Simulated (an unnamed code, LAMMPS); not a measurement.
**What do other settings change for 69In2O3-31Ga2O3 (mol %) with crystalline order left by the classical run (80 atoms)?**

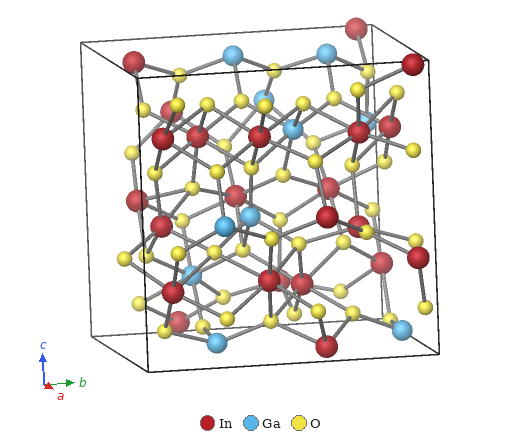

The cell (indium red, gallium blue, oxygen yellow). Some periodic images of atoms are drawn too.

Density of this cell: 6.40 g/cm³. The cell holds 80 atoms: 22 In, 10 Ga and 48 O. Cell: a = 10.118 Å, b = 10.118 Å, c = 10.118 Å, α = 90.0°, β = 90.0°, γ = 90.0°. 80 atoms (22 Sc, 10 Fe, 48 O) placed at random at 3.87 g/cm³, melted at 5000 K for 10 ps at fixed volume with the Morse and Coulomb pair potential with partial charges (Pedone, Malavasi, Menziani, Cormack and Segre, J. Phys. Chem. B 110, 11780 (2006)). Quenched from 5000 K to 300 K at 20 K/ps and fixed volume, held 10 ps at zero pressure, then minimised at fixed cell. Then Sc was replaced by In, Fe was replaced by Ga and the cell scaled by 1.027 (the potential has no terms for the new elements, so the cell is a start for a DFT relaxation).

Geometry: as built.

Reference run: Kohn-Sham DFT, PBE, PAW (set soft_2), plane waves (unnamed code), cutoff 420 eV, Γ point, gaussian smearing of 0.05 eV.

| Quantity | Value |
| --- | --- |
| r.m.s. force component | 0.5025 eV/Å |
| pressure | -0.04665 GPa |
| gap (highest filled to lowest empty level) | 0.8283 eV |
| SCF cycles | 10 |
| time | 20 s on 4 threads of Arm Neoverse V2, shared host |

Q: Estimate how much each variant changes the results, and its time and memory.
- functional HSE06
- functional r2SCAN (500 eV)
- functional LDA
- functional PBE0
- functional PBEsol

Differences are against the plane-wave reference (Kohn-Sham DFT, PBE, PAW (set soft_2), plane waves), whose r.m.s. force component is 0.502 eV/Å. Times are for 4 threads of Arm Neoverse V2, shared host. The reference's time includes grids, which some other runs skip.

```csv
run,"Δ force, r.m.s. (meV/Å)",share of r.m.s. force (%),Δ pressure (GPa),Δ gap (eV),cycles,time,host memory (GiB)
reference,-,-,-,-,10,20 s,1.6
functional HSE06,98.5,19.6,-7.13,1.54,22,5.8 min,3.8
functional r2SCAN (500 eV),64.6,12.9,-6.41,0.541,10,43 s,3.0
functional LDA,99.2,19.7,-10.6,-0.117,12,22 s,1.5
functional PBE0,99.2,19.7,-7.28,2.26,23,6.1 min,3.8
functional PBEsol,49.8,9.91,-5.72,-0.0817,10,19 s,1.6
```

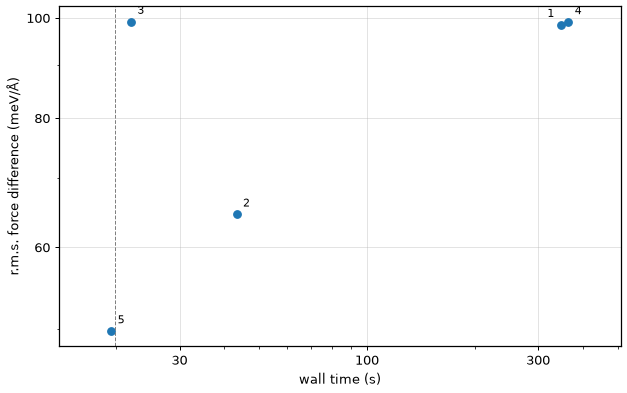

Force difference from the reference against wall time; the dashed line marks the reference's time. Points: 1 functional HSE06; 2 functional r2SCAN (500 eV); 3 functional LDA; 4 functional PBE0; 5 functional PBEsol.

Among the changes of functional, dispersion, potentials or spin set against this reference, functional LDA moves the forces most, by 99 meV/Å r.m.s. (20 %). The gap changes by +1.54 eV with HSE06. 

[Logs are printed without paths, hosts, clocks, repeated set-up lines and the standing remarks that a program may print on its own settings, such as how far it seeks lower states.]

[Hosts, paths, dates, database ids (printed as entryN), source tags and the programs' standing remarks are cut or masked in the printed files.]
